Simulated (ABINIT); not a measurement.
**BeTe (F-43m): a self-consistent loop beyond G0W0, cycle by cycle**

How far does self-consistency move the gap of BeTe (F-43m)?

Calculated with ABINIT 10.8.3; PBE and many-body steps on it, plane waves.

**Experimental background.**

- Gap 2.8 eV: absolute (indirect, Gamma to X) gap, second literature value; film (quoted from earlier experiment) (quoted in “The band structure of BeTe - a combined experimental and theoretical study”, 1997, arxiv:cond-mat/9712266).

- Gap 2.7 eV: absolute (indirect, Gamma to X) gap; bulk crystal (quoted from earlier experiment) (quoted in “The band structure of BeTe - a combined experimental and theoretical study”, 1997, arxiv:cond-mat/9712266).

## Step 1: Starting point

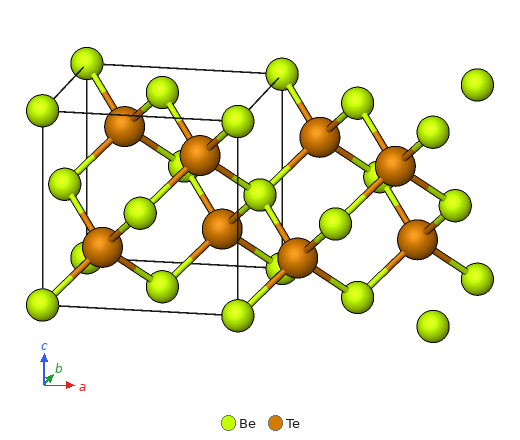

The starting structure, seen slightly off an axis (beryllium green, tellurium orange). 2×1×1 cells are drawn. This picture shows the conventional cell, with its axes. Bonds to atoms that aren't drawn are left out. Some periodic images of atoms are drawn too.

The cell and positions are those that the Materials Project relaxed with its own functionals (PBE, PBE+U or r2SCAN), kept fixed. Spin-orbit coupling is left out unless a step names it.

## Step 2: Empty states on the mesh, 4×4×4 mesh, 91 bands

This step: ABINIT 10.8.3; DFT, PBE, plane waves, norm-conserving pseudopotentials.

The sums over transitions need many empty states on a uniform mesh; this step solves for them.

The input, run.abi:

```
acell 3*1.0 Angstrom
rprim 
  -0.000000000000 2.831458787600 2.831458787600
  2.831458787600 0.000000000000 2.831458787600
  2.831458787600 2.831458787600 0.000000000000
ntypat 2
znucl 4 52
natom 2
typat 1 2
xred 
  0.000000000000 0.000000000000 0.000000000000
  0.750000000000 0.750000000000 0.750000000000
pp_dirpath "pseudos"
pseudos "Be.upf, Te.upf"
ecut 38
ngkpt 4 4 4
nshiftk 1
shiftk 0 0 0
kptopt 1
chksymbreak 0
iscf -2
irdden 1
istwfk *1
nband 91
nbdbuf 8
tolwfr 1e-09
nstep 60
prtvol 0
indata_prefix "in"
outdata_prefix "out"
tmpdata_prefix "tmp"
```

The run is started by

```console
> OMP_NUM_THREADS=1 mpirun -n 8 abinit run.abi > log
```

Numbers of over 12 decimals in the logs are rounded to 6 here.

What it wrote:

```text
.Version 10.8.3 of ABINIT. v10.8.2 released Aug 2026.

 Symmetries : space group F-4 3 m (#216); Bravais cF (face-center cubic)
[... echo of the input left out ...]
== DATASET  1 ==================================================================
-   mpi_nproc: 8, omp_nthreads: 1 (-1 if OMP is not activated)

--- !DatasetInfo
iteration_state: {dtset: 1, }
dimensions: {natom: 2, nkpt: 8, mband: 91, nsppol: 1, nspinor: 1, nspden: 1, mpw: 3479, }
cutoff_energies: {ecut:  38.0, pawecutdg:  -1.0, }
[...]
2.58312    2.60361    2.70022    2.70022    2.70022    2.88491    2.88491    2.88491
   2.92368    2.92368    2.93853    3.00541    3.04054    3.04054    3.04142    3.04345
   3.04345    3.04464    3.04498
 prteigrs : prtvol=0 or 1, do not print more k-points.

== END DATASET(S) ==============================================================
================================================================================

 -outvars: echo values of variables after computation  --------
            nband          91
             nkpt           8
          spgroup         216
 [... the other variables as echoed above ...]

 Calculation completed.
```

It took 9.3 s on 8 MPI ranks of Arm Neoverse V2, shared host; peak memory 0.56 GiB; 73 s of CPU time.

This step gave:

| Quantity | Value |
| --- | --- |
| gap | 2.028 eV |
| k of the valence top | 0, 0, 0 |
| k of the conduction bottom | 0.5, 0.5, 0 |
| least direct gap | 3.657 eV |
| k points computed | 8 |
| lowest point of the top converged band, above the valence top | 71.0348 eV |

On this mesh the gap is 2.028 eV.

The density comes from a self-consistent run that is not shown.

## Step 3: Screening, 4×4×4 mesh, 83 bands, screening to 136.1 eV

The RPA dielectric matrix is built and inverted for each q.

This step: RPA screening on PBE, plane waves, norm-conserving pseudopotentials.

run.abi, as its differences from that of step 2:

```diff
@@ -20,10 +20,11 @@
 chksymbreak 0
-iscf -2
-irdden 1
 istwfk *1
-nband 91
-nbdbuf 8
-tolwfr 1e-09
-nstep 60
-prtvol 0
+occopt 1
+irdwfk 1
+optdriver 3
+nband 83
+ecuteps 5
+inclvkb 2
+awtr 1
+symchi 1
 indata_prefix "in"
```

What it wrote:

```text
.Version 10.8.3 of ABINIT. v10.8.2 released Aug 2026.

 Symmetries : space group F-4 3 m (#216); Bravais cF (face-center cubic)
[... echo of the input left out ...]
== DATASET  1 ==================================================================
-   mpi_nproc: 8, omp_nthreads: 1 (-1 if OMP is not activated)

--- !DatasetInfo
iteration_state: {dtset: 1, }
dimensions: {natom: 2, nkpt: 8, mband: 83, nsppol: 1, nspinor: 1, nspden: 1, mpw: 3479, }
cutoff_energies: {ecut:  38.0, pawecutdg:  -1.0, }
electrons: {nelect:   2.00000000E+01, charge:   0.00000000E+00, occopt:   1.00000000E+00, tsmear:   1.00000000E-02, }

 SCREENING: Calculation of the susceptibility and dielectric matrices

 Based on a program developped by R.W. Godby, V. Olevano, G. Onida, and L. Reining.
 Incorporated in ABINIT by V. Olevano, G.-M. Rignanese, and M. Torrent.
.Using double precision arithmetic ; gwpc =  8

[... cell and pseudopotentials left out ...]
--------------------------------------------------------------------------------

 ==== K-mesh for the wavefunctions ====
 Number of points in the irreducible wedge :     8
[... list of points left out ...]
 Together with 24 symmetry operations and time-reversal symmetry
 yields    64 points in the full Brillouin Zone.

 ==== Q-mesh for the screening function ====
 Number of points in the irreducible wedge :     8
[... list of points left out ...]
 Together with 24 symmetry operations and time-reversal symmetry
 yields    64 points in the full Brillouin Zone.

 setmesh: FFT mesh size selected  =    30x   30x   30
          total number of points  =        27000

 vcoul_init : cutoff-mode = AUXILIARY_FUNCTION
 q-points for optical limit:   1
     1)      0.000010    0.000020    0.000030

- screening: taking advantage of time-reversal symmetry
- Maximum band index for partially occupied states nbvw = 10
- Remaining bands to be divided among processors   nbcw = 73
- Number of bands treated by each node ~9

 Number of electrons calculated from density =   20.0000; Expected =   20.0000
 average of density, n =  0.065279
 r_s =    1.5407
 omega_plasma =   24.6457 [eV]

 calculating chi0 at frequencies [eV] :
  1    0.000000E+00    0.000000E+00
  2    0.000000E+00    2.464574E+01

--------------------------------------------------------------------------------
  q-point number  1        q = ( 0.000000, 0.000000, 0.000000) [r.l.u.]
--------------------------------------------------------------------------------
[... chi0 elements left out ...]
 For q-point:  0.000010 0.000020 0.000030
  dielectric constant =   8.9710
  dielectric constant without local fields =  10.2521

  Average fulfillment of the sum rule on Im[epsilon] for q-point    1 :     72.80  [%]
[... wings left out ...]
  q-point number  2        q = ( 0.250000, 0.000000, 0.000000) [r.l.u.]
--------------------------------------------------------------------------------
[... chi0 elements left out ...]
  Average fulfillment of the sum rule on Im[epsilon] for q-point    2 :     92.47  [%]

 [... 6 further q-points ...]
```

It took 8.9 s on 8 MPI ranks; peak memory 1.2 GiB.

Numbers from this step:

```yaml
eps_infinity_with_local_fields_on_this_mesh_along_the_program_s_q_direction: 8.971
the_same_without_local_fields: 10.25
plasma_frequency: 24.65 eV
plane_waves_in_the_screening_matrix: 169
```

Local fields lower ε∞ by 12 %. On a Γ-centred mesh this coarse the value itself is usually too large, while a short band sum pulls it down.

## Step 4: G0W0

The self-energy is evaluated for the states that the input lists, and the levels follow from it, in one-shot runs by the linearised quasiparticle equation.

This step: G0W0 on PBE, plane waves, norm-conserving pseudopotentials.

run.abi, as its differences from that of step 3:

```diff
@@ -23,8 +23,17 @@
 irdwfk 1
-optdriver 3
+optdriver 4
 nband 83
+gwcalctyp 0
+ecutsigx 38
+symsigma 1
+nkptgw 2
+kptgw 
+  0.0000000000 0.0000000000 0.0000000000
+  0.5000000000 0.5000000000 0.0000000000
+bdgw 
+  8 13
+  9 12
 ecuteps 5
-inclvkb 2
-awtr 1
-symchi 1
+irdscr 1
+ppmodel 1
 indata_prefix "in"
```

What it wrote:

```text
.Version 10.8.3 of ABINIT. v10.8.2 released Aug 2026.

 Symmetries : space group F-4 3 m (#216); Bravais cF (face-center cubic)
[... echo of the input left out ...]
== DATASET  1 ==================================================================
-   mpi_nproc: 8, omp_nthreads: 1 (-1 if OMP is not activated)

--- !DatasetInfo
iteration_state: {dtset: 1, }
dimensions: {natom: 2, nkpt: 8, mband: 83, nsppol: 1, nspinor: 1, nspden: 1, mpw: 3479, }
cutoff_energies: {ecut:  38.0, pawecutdg:  -1.0, }
electrons: {nelect:   2.00000000E+01, charge:   0.00000000E+00, occopt:   1.00000000E+00, tsmear:   1.00000000E-02, }

 SIGMA: Calculation of the GW corrections

 Based on a program developped by R.W. Godby, V. Olevano, G. Onida, and L. Reining.
 Incorporated in ABINIT by V. Olevano, G.-M. Rignanese, and M. Torrent.
.Using double precision arithmetic ; gwpc =  8

[... cell and pseudopotentials left out ...]
--------------------------------------------------------------------------------

 ==== K-mesh for the wavefunctions ====
 Number of points in the irreducible wedge :     8
[... list of points left out ...]
 Together with 24 symmetry operations and time-reversal symmetry
 yields    64 points in the full Brillouin Zone.

 ==== Q-mesh for screening function ====
 Number of points in the irreducible wedge :     8
[... list of points left out ...]
 Together with 24 symmetry operations and time-reversal symmetry
 yields    64 points in the full Brillouin Zone.

 vcoul_init : cutoff-mode = AUXILIARY_FUNCTION
 q-points for optical limit:   1
     1)      0.000010    0.000020    0.000030
 setmesh: FFT mesh size selected  =    45x   45x   45
          total number of points  =        91125

 Number of electrons calculated from density =   20.0000; Expected =   20.0000
 average of density, n =  0.065279
 r_s =    1.5407
 omega_plasma =   24.6457 [eV]

 === KS Band Gaps ===
  >>>> For spin  1
   Minimum direct gap =   3.6577 [eV], located at k-point      :   0.0000  0.0000  0.0000
   Fundamental gap    =   2.0277 [eV], Top of valence bands at :   0.0000  0.0000  0.0000
                                       Bottom of conduction at :   0.5000  0.5000  0.0000
 SIGMA fundamental parameters:
 PLASMON POLE MODEL  1
 number of plane-waves for SigmaX                 3479
 number of plane-waves for SigmaC and W            169
 number of plane-waves for wavefunctions          3479
 number of bands                                    83
 number of independent spin polarizations            1
 number of spinorial components                      1
 number of k-points in IBZ                           8
 number of q-points in IBZ                           8
 number of symmetry operations                      24
 number of k-points in BZ                           64
 number of q-points in BZ                           64
 number of frequencies for dSigma/dE                 9
 frequency step for dSigma/dE [eV]                0.25
 number of omega for Sigma on real axis              0
 max omega for Sigma on real axis  [eV]           0.00
 zcut for avoiding poles [eV]                     0.10

 EPSILON^-1 parameters (SCR file):
 dimension of the eps^-1 matrix on file            169
 dimension of the eps^-1 matrix used               169
 number of plane-waves for wavefunctions          3479
 number of bands                                    83
 number of q-points in IBZ                           8
 number of frequencies                               2
 number of real frequencies                          1
 number of imag frequencies                          1

 matrix elements of self-energy operator (all in [eV])

 Perturbative Calculation

--- !SelfEnergy_ee
iteration_state: {dtset: 1, }
kpoint     : [   0.000,    0.000,    0.000, ]
spin       : 1
KS_gap     :    3.658
QP_gap     :    5.239
Delta_QP_KS:    1.582
data: !SigmaeeData |
     Band     E0 <VxcDFT>   SigX SigC(E0)      Z dSigC/dE  Sig(E)    E-E0       E
        8   3.976 -12.500 -15.274   1.399   0.801  -0.249 -13.601  -1.101   2.875
        9   3.976 -12.500 -15.274   1.399   0.801  -0.249 -13.601  -1.101   2.875
       10   3.976 -12.500 -15.274   1.399   0.801  -0.249 -13.601  -1.101   2.875
       11   7.634 -10.184  -5.535  -4.047   0.800  -0.250  -9.703   0.481   8.115
       12   7.634 -10.184  -5.535  -4.047   0.800  -0.250  -9.703   0.481   8.115
       13   7.634 -10.184  -5.535  -4.047   0.800  -0.250  -9.703   0.481   8.115

--- !SelfEnergy_ee
iteration_state: {dtset: 1, }
kpoint     : [   0.500,    0.500,    0.000, ]
spin       : 1
KS_gap     :    4.602
QP_gap     :    5.916
Delta_QP_KS:    1.314
data: !SigmaeeData |
     Band     E0 <VxcDFT>   SigX SigC(E0)      Z dSigC/dE  Sig(E)    E-E0       E
        9   1.402 -11.287 -14.730   2.002   0.785  -0.273 -12.418  -1.132   0.270
       10   1.402 -11.287 -14.730   2.002   0.785  -0.273 -12.418  -1.132   0.270
       11   6.004  -8.738  -4.785  -3.729   0.814  -0.228  -8.556   0.182   6.186
       12   6.690  -9.543  -5.374  -3.756   0.808  -0.237  -9.209   0.334   7.024

== END DATASET(S) ==============================================================
================================================================================

 -outvars: echo values of variables after computation  --------
           etotal      0.0000000000E+00
            nband          83
             nkpt           8
          spgroup         216
 [... the other variables as echoed above ...]

 Calculation completed.
```

Wall time 3.8 s (8 MPI ranks); peak memory 1.1 GiB; 29 s of CPU time.

Numbers from this step:

```yaml
g0w0_gap_on_the_points_computed: 3.311 eV
starting_gap_on_the_mesh: 2.028 eV
k_of_the_valence_top: 0, 0, 0
k_of_the_conduction_bottom: 0.5, 0.5, 0
z_at_the_valence_top: 0.801
z_at_the_conduction_bottom: 0.814
least_direct_g0w0_gap_on_the_computed_points: 5.24 eV
```

The gap on the mesh goes from 2.03 eV to 3.31 eV, a correction of +1.28 eV.

## Step 5: QSGW, cycle 1

This step: QSGW on PBE, plane waves, norm-conserving pseudopotentials.

run.abi, as its differences from that of step 4:

```diff
@@ -25,12 +25,24 @@
 nband 83
-gwcalctyp 0
+gwcalctyp 28
 ecutsigx 38
-symsigma 1
-nkptgw 2
+symsigma 0
+nkptgw 8
 kptgw 
   0.0000000000 0.0000000000 0.0000000000
+  0.2500000000 0.0000000000 0.0000000000
+  0.5000000000 0.0000000000 0.0000000000
+  0.2500000000 0.2500000000 0.0000000000
+  0.5000000000 0.2500000000 0.0000000000
+  -0.2500000000 0.2500000000 0.0000000000
   0.5000000000 0.5000000000 0.0000000000
+  -0.2500000000 0.5000000000 0.2500000000
 bdgw 
-  8 13
-  9 12
+  1 20
+  1 20
+  1 20
+  1 20
+  1 20
+  1 20
+  1 20
+  1 20
 ecuteps 5
```

What it wrote:

```text
.Version 10.8.3 of ABINIT. v10.8.2 released Aug 2026.

 Symmetries : space group F-4 3 m (#216); Bravais cF (face-center cubic)
[... echo of the input left out ...]
== DATASET  1 ==================================================================
-   mpi_nproc: 8, omp_nthreads: 1 (-1 if OMP is not activated)

--- !DatasetInfo
iteration_state: {dtset: 1, }
dimensions: {natom: 2, nkpt: 8, mband: 83, nsppol: 1, nspinor: 1, nspden: 1, mpw: 3479, }
cutoff_energies: {ecut:  38.0, pawecutdg:  -1.0, }
electrons: {nelect:   2.00000000E+01, charge:   0.00000000E+00, occopt:   1.00000000E+00, tsmear:   1.00000000E-02, }

 SIGMA: Calculation of the GW corrections

 Based on a program developped by R.W. Godby, V. Olevano, G. Onida, and L. Reining.
 Incorporated in ABINIT by V. Olevano, G.-M. Rignanese, and M. Torrent.
.Using double precision arithmetic ; gwpc =  8

[... cell and pseudopotentials left out ...]
--------------------------------------------------------------------------------

 ==== K-mesh for the wavefunctions ====
 Number of points in the irreducible wedge :     8
[... list of points left out ...]
 Together with 24 symmetry operations and time-reversal symmetry
 yields    64 points in the full Brillouin Zone.

 ==== Q-mesh for screening function ====
 Number of points in the irreducible wedge :     8
[... list of points left out ...]
 Together with 24 symmetry operations and time-reversal symmetry
 yields    64 points in the full Brillouin Zone.

 vcoul_init : cutoff-mode = AUXILIARY_FUNCTION
 q-points for optical limit:   1
     1)      0.000010    0.000020    0.000030
 setmesh: FFT mesh size selected  =    45x   45x   45
          total number of points  =        91125

 Number of electrons calculated from density =   20.0000; Expected =   20.0000
[...]
QP_gap     :    6.266
Delta_QP_KS:    1.664
data: !SigmaeeData |
     Band     E_DFT   <VxcDFT>   E(N-1)  <Hhartree>   SigX  SigC[E(N-1)]    Z     dSigC/dE  Sig[E(N)]  DeltaE  E(N)_pert E(N)_diago
[...]
--- !SelfEnergy_ee
iteration_state: {dtset: 1, }
kpoint     : [  -0.250,    0.500,    0.250, ]
spin       : 1
KS_gap     :    8.419
QP_gap     :    9.836
Delta_QP_KS:    1.417
data: !SigmaeeData |
     Band     E_DFT   <VxcDFT>   E(N-1)  <Hhartree>   SigX  SigC[E(N-1)]    Z     dSigC/dE  Sig[E(N)]  DeltaE  E(N)_pert E(N)_diago
[...]
19    21.231    -9.439    21.231    30.670    -2.957    -6.107     1.000     0.000    -9.064     0.376    21.606    21.280
       20    21.280    -8.622    21.280    29.902    -2.391    -6.252     1.000     0.000    -8.643    -0.021    21.259    21.714

 New Fermi energy :        1.630549E-01 Ha ,    4.436950E+00 eV
 New Exchange energy :    -1.002373E+01 Ha ,   -2.727595E+02 eV

 === QP Band Gaps ===
  >>>> For spin  1
   Minimum direct gap =   5.4757 [eV], located at k-point      :   0.0000  0.0000  0.0000
   Fundamental gap    =   3.6739 [eV], Top of valence bands at :   0.0000  0.0000  0.0000
                                       Bottom of conduction at :   0.5000  0.5000  0.0000

 writing QP data on file : out_QPS

 Convergence of QP corrections
 >>>>> For spin  1 <<<<<
.  kptgw no:  1; Maximum DeltaE = (  -9.366   0.001) for band index:  1
.  kptgw no:  2; Maximum DeltaE = (  -9.367   0.002) for band index:  1
.  kptgw no:  3; Maximum DeltaE = (  -9.366   0.001) for band index:  1
[...]
.  kptgw no:  7; Maximum DeltaE = (  -9.365   0.001) for band index:  1
.  kptgw no:  8; Maximum DeltaE = (  -9.366   0.001) for band index:  1

== END DATASET(S) ==============================================================
================================================================================

 -outvars: echo values of variables after computation  --------
           etotal      0.0000000000E+00
            nband          83
             nkpt           8
          spgroup         216
 [... the other variables as echoed above ...]

 Calculation completed.
```

Elapsed: 75 s, on 8 MPI ranks; peak memory 3 GiB.

Numbers from this step:

| Item | Value |
| --- | --- |
| quasiparticle gap on the mesh | 3.674 eV |
| gap of the density functional on the mesh | 2.028 eV |
| k of the valence top | 0, 0, 0 |
| k of the conduction bottom | 0.5, 0.5, 0 |
| Z at the valence top | 1 |
| Z at the conduction bottom | 1 |
| least direct quasiparticle gap on the computed points | 5.476 eV |

Against G0W0 in ABINIT (4×4×4 mesh, 83 bands, screening to 136.1 eV, Godby-Needs plasmon pole), the gap moves by +0.363 eV.

(Part 1 of 2 ends here.)

[Paths, hosts, dates, memory and timing lines, banners, echoed tables and standing remarks are left out of the program output.]

[Logs are printed without paths, hosts, clocks, repeated set-up lines and the standing remarks that a program may print on its own settings, such as how far it seeks lower states.]

[Runs of the session that timed out or met a known fault of the program may be left out.]

[Hosts, paths, dates, database ids (printed as entryN), source tags and the programs' standing remarks are cut or masked in the printed files.]

[G0W0 gaps are taken among the corrected bands and points alone; a level outside them can change the order at an edge.]

[Where the unnamed code stands beside ABINIT at settings called matched, ABINIT's density can come from a denser mesh and the files from another edition; pairs whose starting gaps differed by over 0.03 eV were left out, so agreement reads better than it is.]
